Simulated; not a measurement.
# AlFe: which phonons feel the volume

AlFe, cubic, space group Pm3̄m (No. 221), with a = 2.846 Å. Phonons computed with PBEsol by density-functional perturbation theory on 4 × 4 × 4 wavevectors (a plane-wave cutoff of 420 eV and 16 × 16 × 16 k-points).

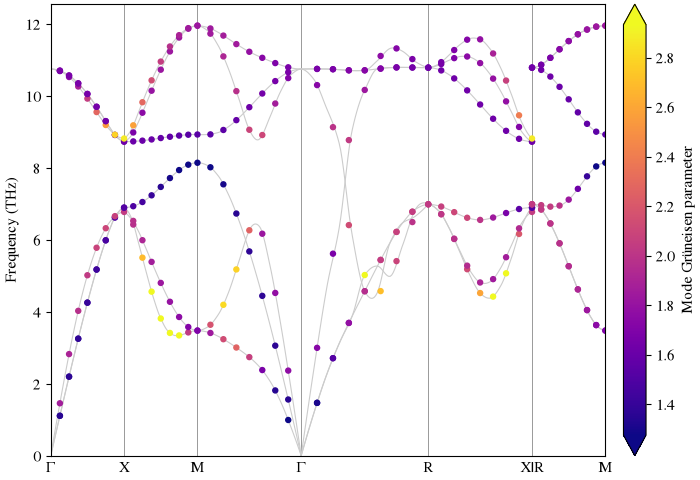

The Grüneisen parameter of a mode, −d ln ω / d ln V, tells how its frequency responds to a change of volume; here it comes from phonons at 98.5 and 101.5 % of the volume. Apart from Γ itself it runs on this path from 1.16 (between Γ and M, about 13 % of the way from Γ, 0.99 THz) to 4.11 (between M and X, about 50 % of the way from M, 3.81 THz). All the modes shown soften when the crystal expands.

The run is spin-polarised and ferromagnetic; other magnetic orders weren't compared here.

The run (DFPT phonons, PBEsol, spin-polarised, AlFe, 2 atoms, k-mesh 16×16×16, cutoff 420 eV, q-mesh 4×4×4) took 6.3 min on 4 threads of Intel Xeon 6975P-C (Granite Rapids), shared host.
